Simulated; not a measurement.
# LuF₃: zone-centre modes as displacements

LuF₃ (space group P3̄m1, No. 164); a = 3.799 Å and c = 4.211 Å. Drawn is one of the zone-centre modes. The arrows give direction and relative size of each atom's displacement. Modes computed with LDA by linear response (a plane-wave cutoff of 420 eV and 9 × 9 × 6 k-points), at the computed lattice constants.

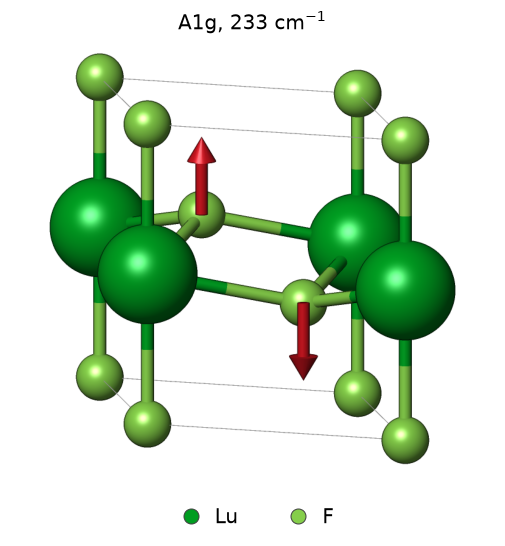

The A1g mode at 233 cm⁻¹: only F atoms move. It absorbs no infrared light.

The structure is taken as given: this run doesn't tell whether it is the form that the compound takes at room conditions.

Measured cost: 1.8 min on 2 threads of Arm Neoverse V2, shared host (DFPT phonons, LDA, LuF3, 4 atoms, k-mesh 9×9×6, cutoff 420 eV).
